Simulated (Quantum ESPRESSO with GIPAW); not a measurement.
# Be3N2: NMR parameters from first principles

Aim: the magnetic shielding of every site in Be3N2.

Method: DFT, PBEsol, plane-wave PAW (pslibrary 1.0.0 recipes), scalar-relativistic, GIPAW; a patched development version of the program, in Quantum ESPRESSO with GIPAW 8.0dev (patched build).

## Step 1: The structure

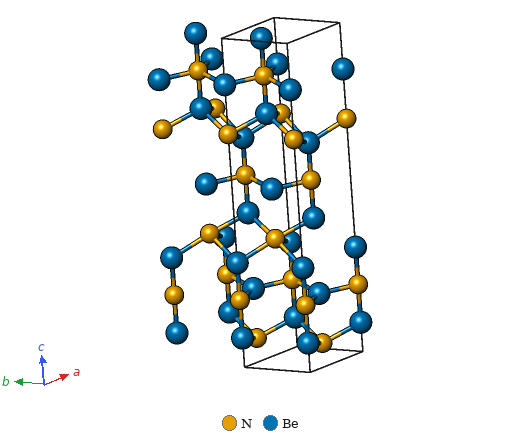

The starting structure, seen from a free direction (nitrogen orange, beryllium blue). 1×2×1 cells are drawn. This picture shows the conventional cell, with its axes. Bonds to atoms that aren't drawn are left out. Some periodic images of atoms are drawn too.

Structure file:

```cif
data_structure
_symmetry_space_group_name_H-M 'P 1'
_symmetry_Int_Tables_number 1
_cell_length_a 5.1350
_cell_length_b 5.1350
_cell_length_c 5.1350
_cell_angle_alpha 32.103
_cell_angle_beta 32.103
_cell_angle_gamma 32.103
_cell_volume 33.98
loop_
_atom_site_label
_atom_site_type_symbol
_atom_site_fract_x
_atom_site_fract_y
_atom_site_fract_z
_atom_site_occupancy
N1 N 0.70843 0.70843 0.70843 1
N2 N 0.20415 0.20415 0.20415 1
Be3 Be 0.08891 0.08891 0.08891 1
Be4 Be 0.31756 0.31756 0.31756 1
Be5 Be 0.85905 0.85905 0.85905 1
```

The cell is a computed entry of the Materials Project; it need not be the form that is stable at ambient conditions.

A relaxation of the atoms beforehand (Quantum ESPRESSO with GIPAW) moved none by more than 0.003 Å.

## Step 2: Ground state

The shielding is a linear response of the occupied states, which this run provides. It is converged far beyond what an energy needs, since the response uses the wavefunctions themselves. No empty states are asked for: the response is solved without them. The mesh has a spacing of 0.29 Å⁻¹ at most. The PAW files were made with ld1.x from the pslibrary 1.0.0 recipes, with GIPAW reconstruction switched on.

Contents of scf.in:

```
&control
  calculation = 'scf'
  prefix = 'x'
  outdir = './tmp/'
  pseudo_dir = './'
/
&system
  ibrav = 0
  nat = 5
  ntyp = 2
  ecutwfc = 55
  ecutrho = 340
  nbnd = 8
/
&electrons
  conv_thr = 1.0d-10
  mixing_beta = 0.7
  electron_maxstep = 100
/
ATOMIC_SPECIES
  N 14.007 N.pbesol-n-kjpaw_psl.1.0.0-gipaw.UPF
  Be 9.012 Be.pbesol-n-kjpaw_psl.1.0.0-gipaw.UPF
CELL_PARAMETERS angstrom
  1.41980506 0.81972483 4.86621566
  -1.41980506 0.81972483 4.86621566
  0.00000000 -1.63944966 4.86621566
ATOMIC_POSITIONS crystal
  N 0.70843078 0.70843078 0.70843078
  N 0.20414765 0.20414765 0.20414765
  Be 0.08890752 0.08890752 0.08890752
  Be 0.31756066 0.31756066 0.31756066
  Be 0.85905339 0.85905339 0.85905339
K_POINTS automatic
  9 9 9 0 0 0
```

The run is started by

```sh
$ mpirun -np 4 pw.x -nk 4 -in scf.in > scf.out
```

The program printed:

```text
[...]
as large as its charge; the limit is 4.5
     Functions over the limit replaced by smooth ones with the moment of the charge, as mend_augmentation asks: 2
     This moves results (see INPUT_PW). Waves and levels in the save fit builds from 8.0dev_s219 on
     using ibrav=0 with symmetry is DISCOURAGED, use correct ibrav instead

     bravais-lattice index     =            0
     lattice parameter (alat)  =       9.7037  a.u.
     unit-cell volume          =     229.3169 (a.u.)^3
     number of atoms/cell      =            5
     number of atomic types    =            2
     number of electrons       =        16.00
     number of Kohn-Sham states=            8
     kinetic-energy cutoff     =      55.0000  Ry
     charge density cutoff     =     340.0000  Ry
     scf convergence threshold =      1.0E-10
     mixing beta               =       0.7000
     number of iterations used =            8  plain     mixing
     Exchange-correlation= SLA-PW-PSX-PSC
                           (   1   4  10   8   0   0   0)
[...]
N                 5.00    14.00700     N ( 1.00)
     Be                2.00     9.01200     Be( 1.00)

      6 Sym. Ops. (no inversion) found
[...]
number of k points=    85
[...]
Dense  grid:    24257 G-vectors     FFT dimensions: (  60,  60,  60)

     Smooth grid:    12637 G-vectors     FFT dimensions: (  45,  45,  45)

     Check: negative core charge=   -0.000003

     Initial potential from superposition of free atoms

     starting charge      15.9995, renormalised to      16.0000
     Starting wfcs are   20 randomized atomic wfcs

     Self-consistent Calculation

     iteration #  1     ecut=    55.00 Ry     beta= 0.70
     Davidson diagonalization with overlap
     ethr =  1.00E-02,  avg # of iterations =  1.1

     total energy              =     -75.55234397 Ry
     estimated scf accuracy    <       0.71723896 Ry

     iteration #  2     ecut=    55.00 Ry     beta= 0.70
     Davidson diagonalization with overlap
     ethr =  4.48E-03,  avg # of iterations =  4.3

     total energy              =     -75.85904860 Ry
     estimated scf accuracy    <       0.08111156 Ry

     iteration #  3     ecut=    55.00 Ry     beta= 0.70
     Davidson diagonalization with overlap
     ethr =  5.07E-04,  avg # of iterations =  6.4

     total energy              =     -75.89737300 Ry
     estimated scf accuracy    <       0.09163963 Ry

[...]
c_bands:  1 eigenvalues not converged
     c_bands:  5 eigenvalues not converged
     c_bands:  5 eigenvalues not converged
     c_bands:  4 eigenvalues not converged
     c_bands: 23 eigenvalues not converged on the other pools
[...]
total energy              =     -75.89745762 Ry
[...]
iteration # 32     ecut=    55.00 Ry     beta= 0.70
     Davidson diagonalization with overlap
     ethr =  1.99E-12,  avg # of iterations =  2.8

     total energy              =     -75.89745762 Ry
     estimated scf accuracy    <          2.0E-10 Ry

     iteration # 33     ecut=    55.00 Ry     beta= 0.70
     Davidson diagonalization with overlap
     ethr =  1.28E-12,  avg # of iterations =  4.2

     End of self-consistent calculation
     [one-electron energies left out]

!    total energy              =     -75.89745762 Ry
     total all-electron energy =      -306.731055 Ry
     estimated scf accuracy    <          1.7E-11 Ry

     The total energy is the sum of the following terms:
     one-electron contribution =       2.26612599 Ry
     hartree contribution      =       9.48000243 Ry
     xc contribution           =     -16.61494734 Ry
     ewald contribution        =     -43.74670648 Ry
     one-center paw contrib.   =     -27.28193222 Ry

     convergence has been achieved in  33 iterations
[...]
JOB DONE.
```

The job ended after 71 s (4 MPI ranks of Arm Neoverse V1, shared host; peak memory 0.35 GiB).

It converged in 33 cycles to an estimated accuracy of 2e-11 Ry, on 85 irreducible k-points.

## Step 3: GIPAW: job nmr

The job finds the current that a weak uniform field induces (applied as a long wave, q_gipaw) and the field that this current makes at each nucleus. On atoms with p or d valence electrons much of the paramagnetic part arises close to the nucleus, where the PAW partial waves rebuild the true states. pawproj makes the reconstruction use the PAW data sets' own projectors.

Contents of nmr.in:

```
&inputgipaw
  job = 'nmr'
  prefix = 'x'
  tmp_dir = './tmp/'
  restart_mode = 'from_scratch'
  verbosity = 'low'
  q_gipaw = 0.01
  spline_ps = .true.
  conv_threshold = 1.0d-11
  use_nmr_macroscopic_shape = .false.
  pawproj(1) = .true.
  pawproj(2) = .true.
/
```

The run is started by

```sh
$ mpirun -np 4 gipaw.x -in nmr.in > nmr.out
```

The program printed:

```text
[banner, memory and clock lines left out]
[a note of our patched build left out]

     Parallelizing q-star over 1 images

     IMPORTANT: XC functional enforced from input :
     Exchange-correlation= PBESOL
                           (   1   4  10   8   0   0   0)
     Any further DFT definition will be discarded
     Please, verify this is what you really want

     In N.pbesol-n-kjpaw_psl.1.0.0-gipaw.UPF the largest augmentation function (projectors 1 and 4, L = 1) is 9.4 times
     as large as its charge; the limit is 4.5
     Functions over the limit replaced by smooth ones with the moment of the charge, as in the saved run: 2

     Check: negative core charge=   -0.000003
[...]
WARNING: some symmetry operations do not permute x, y and z, so the susceptibility and the shape term are
     wrong: all shieldings move alike (in wurtzite BN nosym gave 13 and 6 ppm more at 3 and 6 points an axis).
     Run pw.x with nosym, and raise the mesh until the susceptibility stays

     alpha_pv=     32.8776 eV

     spline_ps is .false., expect some extrapolation errors

     q-space interpolation up to    66.00 Rydberg

     GIPAW job: nmr
     NMR macroscopic correction: no
[...]
Computing the magnetic susceptibility     isolve=0    ethr=  0.1000E-10
     Starting from scratch
     k-point #    1 of    85      pool #  1    cpu time:       0.5
[...]
End of magnetic susceptibility calculation

     f-sum rule (1st term):
           -15.6892         -0.0000         -0.0000
             0.0000        -15.6892         -0.0000
            -0.0000          0.0000        -15.6903

     f-sum rule (2nd term):
            -0.2439         -0.0000          0.0000
             0.0000         -0.2439          0.0000
            -0.0000         -0.0000         -0.2402

     f-sum rule (should be   -15.9299):
           -15.9331         -0.0000         -0.0000
             0.0000        -15.9331         -0.0000
            -0.0000          0.0000        -15.9304

[... susceptibilities left out ...]
     Contributions to the NMR chemical shifts: -------------------------------

     Macroscopic shape contribution in ppm:                    0.00
             0.0000          0.0000          0.0000
             0.0000          0.0000          0.0000
             0.0000          0.0000          0.0000

     Core contribution in ppm:

     Atom  1  N   pos: (  0.000000  0.000000  2.014061)  core sigma:         235.22
     Atom  2  N   pos: (  0.000000  0.000000  0.580390)  core sigma:         235.22
     Atom  3  Be  pos: ( -0.000000 -0.000000  0.252763)  core sigma:         129.56
     Atom  4  Be  pos: ( -0.000000 -0.000000  0.902822)  core sigma:         129.56
     Atom  5  Be  pos: ( -0.000000 -0.000000  2.442280)  core sigma:         129.56

     Bare contribution in ppm:

     Atom  1  N   pos: (  0.000000  0.000000  2.014061)  bare sigma:          39.70
[...]
Atom  2  N   pos: (  0.000000  0.000000  0.580390)  bare sigma:          17.27
[...]
Atom  3  Be  pos: ( -0.000000 -0.000000  0.252763)  bare sigma:         -25.78
[...]
Atom  4  Be  pos: ( -0.000000 -0.000000  0.902822)  bare sigma:         -26.40
[...]
Atom  5  Be  pos: ( -0.000000 -0.000000  2.442280)  bare sigma:         -30.91
[...]
Diamagnetic contribution in ppm:

     Atom  1  N   pos: (  0.000000  0.000000  2.014061)  dia sigma:           6.81
[...]
Atom  2  N   pos: (  0.000000  0.000000  0.580390)  dia sigma:           7.21
[...]
Atom  3  Be  pos: ( -0.000000 -0.000000  0.252763)  dia sigma:           0.96
[...]
Atom  4  Be  pos: ( -0.000000 -0.000000  0.902822)  dia sigma:           0.91
[...]
Atom  5  Be  pos: ( -0.000000 -0.000000  2.442280)  dia sigma:           1.07
[...]
Paramagnetic contribution in ppm:

     Atom  1  N   pos: (  0.000000  0.000000  2.014061)  para sigma:         -25.00
[...]
Atom  2  N   pos: (  0.000000  0.000000  0.580390)  para sigma:         -58.56
[...]
Atom  3  Be  pos: ( -0.000000 -0.000000  0.252763)  para sigma:         -10.25
[...]
Atom  4  Be  pos: ( -0.000000 -0.000000  0.902822)  para sigma:         -10.72
[...]
Atom  5  Be  pos: ( -0.000000 -0.000000  2.442280)  para sigma:         -12.88
[...]
Paramagnetic US occ-occ contribution in ppm:

     Atom  1  N   pos: (  0.000000  0.000000  2.014061)  para_oo sigma:          -0.45
[...]
Atom  2  N   pos: (  0.000000  0.000000  0.580390)  para_oo sigma:          -1.13
[...]
Atom  3  Be  pos: ( -0.000000 -0.000000  0.252763)  para_oo sigma:          -0.05
[...]
Atom  4  Be  pos: ( -0.000000 -0.000000  0.902822)  para_oo sigma:          -0.05
[...]
Atom  5  Be  pos: ( -0.000000 -0.000000  2.442280)  para_oo sigma:          -0.05
[...]
Paramagnetic US L_R Q_R contribution in ppm:

     Atom  1  N   pos: (  0.000000  0.000000  2.014061)  para_lq sigma:         -51.11
[...]
Atom  2  N   pos: (  0.000000  0.000000  0.580390)  para_lq sigma:         -50.62
[...]
Atom  3  Be  pos: ( -0.000000 -0.000000  0.252763)  para_lq sigma:          -3.19
[...]
Atom  4  Be  pos: ( -0.000000 -0.000000  0.902822)  para_lq sigma:          -2.94
[...]
Atom  5  Be  pos: ( -0.000000 -0.000000  2.442280)  para_lq sigma:          -3.40
[...]
Total NMR chemical shifts in ppm: ---------------------------------------
     (adopting the Simpson convention for anisotropy and asymmetry)-----------

     Atom  1  N   pos: (  0.000000  0.000000  2.014061)  Total sigma:         205.17
           199.4966         -0.0000         -0.0000
             0.0000        199.4966          0.0000
             0.0000          0.0000        216.5130

     N       1    anisotropy:     17.02    eta:    0.0000
[...]
Atom  2  N   pos: (  0.000000  0.000000  0.580390)  Total sigma:         149.39
           124.7852          0.0000          0.0000
            -0.0000        124.7852          0.0000
             0.0000          0.0000        198.5929

     N       2    anisotropy:     73.81    eta:    0.0000
[...]
Atom  3  Be  pos: ( -0.000000 -0.000000  0.252763)  Total sigma:          91.25
            89.6870         -0.0000         -0.0000
             0.0000         89.6870          0.0000
             0.0000          0.0000         94.3801

     Be      3    anisotropy:      4.69    eta:    0.0000
[...]
Atom  4  Be  pos: ( -0.000000 -0.000000  0.902822)  Total sigma:          90.37
            85.8764          0.0000         -0.0000
             0.0000         85.8764          0.0000
             0.0000          0.0000         99.3642

     Be      4    anisotropy:     13.49    eta:    0.0000
[...]
Atom  5  Be  pos: ( -0.000000 -0.000000  2.442280)  Total sigma:          83.39
            85.9439          0.0000          0.0000
            -0.0000         85.9439          0.0000
             0.0000          0.0000         78.2886

     Be      5    anisotropy:     -7.66    eta:    0.0000
[...]
```

Wall time 6.3 min (4 MPI ranks); peak memory 0.32 GiB; 25 min of CPU time.

The f-sum rule is met to 0.0032 of 15.9 (0.02 %). Converged shieldings require that this miss be small, but a small miss does not prove them. gipaw.x warns that with these symmetry operations the susceptibility and the shape term are unreliable; the other terms are not touched. This build smooths some augmentation functions of the files as it reads them, which, it says, moves results; by how much was not measured here.

From the symmetric part of each tensor, with principal values σ11 ≤ σ22 ≤ σ33: σ_iso is their mean, the span is σ33 − σ11 and the skew 3(σ_iso − σ22)/span. (gipaw.x prints an anisotropy in another convention.)

| site | atom no. | atoms in cell | σ_iso (ppm) | span (ppm) | skew |
| --- | --- | --- | --- | --- | --- |
| N(1) | 1 | 1 | 205.2 | 17.0 | 1.00 |
| N(2) | 2 | 1 | 149.4 | 73.8 | 1.00 |
| Be(1) | 3 | 1 | 91.25 | 4.69 | 1.00 |
| Be(2) | 4 | 1 | 90.37 | 13.49 | 1.00 |
| Be(3) | 5 | 1 | 83.39 | 7.66 | -1.00 |

The macroscopic shape term is switched off. For a spherical sample the valence susceptibility of this run would add about 9 ppm to every site, a rough estimate, since the susceptibility converges slowly and lacks part of the PAW terms, above all in hexagonal and trigonal cells. Differences within the crystal don't depend on it, but shieldings of different compounds can't be compared to better than a few ppm without it.

An axis of order three or more runs through N(1), N(2), Be(1), Be(2) and Be(3), so two principal values coincide and the skew is ±1. In this run the largest span is that of N(2) (site symmetry 3m), with principal values 124.8, 124.8 and 198.6 ppm.

How the isotropic values are made up (ppm). The core part is that of the free atom's core; bare is the current of the smooth valence states; the last two are what the PAW spheres add to the diamagnetic and the paramagnetic current:

| site | core | bare | reconstruction, dia | reconstruction, para |
| --- | --- | --- | --- | --- |
| N(1) | 235.2 | 39.7 | 6.8 | -76.6 |
| N(2) | 235.2 | 17.3 | 7.2 | -110.3 |
| Be(1) | 129.6 | -25.8 | 1.0 | -13.5 |
| Be(2) | 129.6 | -26.4 | 0.9 | -13.7 |
| Be(3) | 129.6 | -30.9 | 1.1 | -16.3 |

9Be also has a quadrupolar coupling here. It is not given: on PAW files the efg job of this gipaw.x leaves out the augmentation charge of neighbouring atoms and can miss by tens of per cent.

## Step 4: NMR parameters by site

Covalently bonded atoms count as neighbours within 1.18 times the sum of their radii. Otherwise a cation's neighbours lie within 1.2 times its shortest bond (1.3 for large cations, each anion's radius taken off where they differ), and an anion's are the cations that count it.

| site | atom no. | atoms in cell | surroundings | bonds (Å) | σ_iso (ppm) |
| --- | --- | --- | --- | --- | --- |
| N(1) | 1 | 1 | bound to Be6 | 1.78 to 1.84 | 205.2 |
| N(2) | 2 | 1 | bound to Be5 | 1.65 to 1.68 | 149.4 |
| Be(1) | 3 | 1 | BeN4 | 1.68 to 1.78 | 91.25 |
| Be(2) | 4 | 1 | BeN4 | 1.66 to 1.84 | 90.37 |
| Be(3) | 5 | 1 | BeN3 | 1.648 | 83.39 |

By surroundings the N shieldings are 5-coordinate: 149.4; 6-coordinate: 205.2 ppm. By surroundings the Be shieldings are 3-coordinate: 83.39; 4-coordinate: 90.37 to 91.25 ppm.

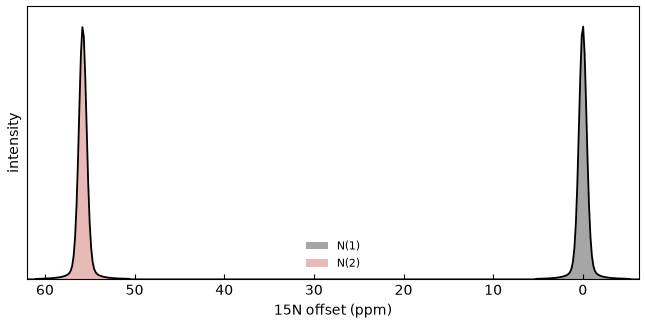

Simulated spectrum: 15N MAS at 40 kHz, 23.5 T (101.5 MHz), lines broadened by 1 ppm; the axis counts ppm from the isotropic position of N(1), as −Δσ; rigid lattice, with dipolar and J couplings left out. Lines over 1.5 % of the strongest (ppm: area): 55.8: 1.00, 0.0: 1.00.

At this broadening the 2 isotropic lines are resolved.

## Step 5: Outcome

```yaml
15n_shielding_without_shape_term: 149.4, 205.2 ppm
9be_shielding_without_shape_term: 83.39, 90.37, 91.25 ppm
```

**Reading.** 15N has 2 sites, in the ratio 1:1: N(2) (bound to Be5) at a shielding of 149.4 and N(1) (bound to Be6) at a shielding of 205.2 ppm, shape term left out. A shift needs a reference, δ = σ_ref − σ, fixed on measured compounds; for 15N of this kind at this level too few were at hand, or they scattered too widely about a line, so none is given. No sound run at another cutoff or mesh is at hand, so convergence rests on the f-sum rule and on experience with these files. This build of gipaw.x prints that it is not audited and that its numbers are no references by themselves. It also reports spline_ps as false although the input sets it; why was not traced. pw.x warned of eigenvalues not converged in some cycles of 4 ground-state runs, which then met the threshold.

[Banner, clock, file and message-heading lines were taken out of the pw.x and gipaw.x logs.]

[Logs are printed without paths, hosts, clocks, repeated set-up lines and the standing remarks that a program may print on its own settings, such as how far it seeks lower states.]

[Hosts, paths, dates, database ids (printed as entryN), source tags and the programs' standing remarks are cut or masked in the printed files.]

[Where no reference line passes its bar on scatter, no shift is given, so a measured shift of this compound may stand uncompared.]
